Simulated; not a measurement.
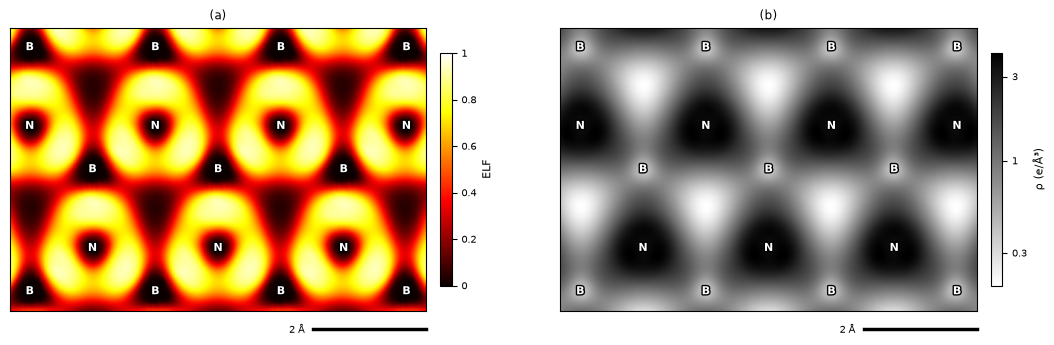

The picture shows: BN. (a) ELF; (b) valence electron density on the (010) plane of the conventional cell.

Space group Fmm2; a structure from a database of computed crystals, not necessarily the ambient phase; changed on purpose from its base cell (strain +e along x and -e along y -0.1100, strain +e along z and -e/2 along x and y +0.0000); computed pressure about 49 GPa in this cell; PAW files of the earlier set (soft_1).

Level of theory: DFT PBE+D3(BJ), scalar-relativistic, plane waves, PAW.

The density is the valence pseudo-density of a PAW calculation; it isn't the true density close to the nuclei.

```
B N
1.0
     2.23136    0.00000    0.00000
     0.00000    7.41011    0.00000
     0.00000    0.00000    4.33678
B N
4 4
Direct
  0.50000 0.00000 0.49467
  0.00000 0.50000 0.49467
  0.00000 0.00000 0.99467
  0.50000 0.50000 0.99467
  0.50000 0.00000 0.17203
  0.00000 0.50000 0.17203
  0.00000 0.00000 0.67203
  0.50000 0.50000 0.67203
```

What do the fields say about this system?

Answer.
- The section cuts through B and N sites.
- B–N (1.36 Å): ρ is about 2.2 e/Å³ halfway; the ELF peaks at about 0.95 between the atoms, as expected for a shared but strongly polarised pair.
- B–N (1.40 Å): ρ at the midpoint is about 2 e/Å³; the ELF peaks at about 0.95 between the atoms; a polar covalent bond.
- Between the atoms the lowest density in this plane is 0.2 e/Å³.

Cost: the PBE+D3(BJ) relaxation behind this (2 atoms in its input) took 15 s of wall time on one thread of AMD EPYC 9R45 (Zen 5), with a peak memory of 0.42 GiB. The command was `dft run input.yaml --threads 1 --pin off --max-ram 2048MiB --backend cpu --events-out ev --progress --plain --runs-dir out`. The host was shared with other jobs. The program was a development build.
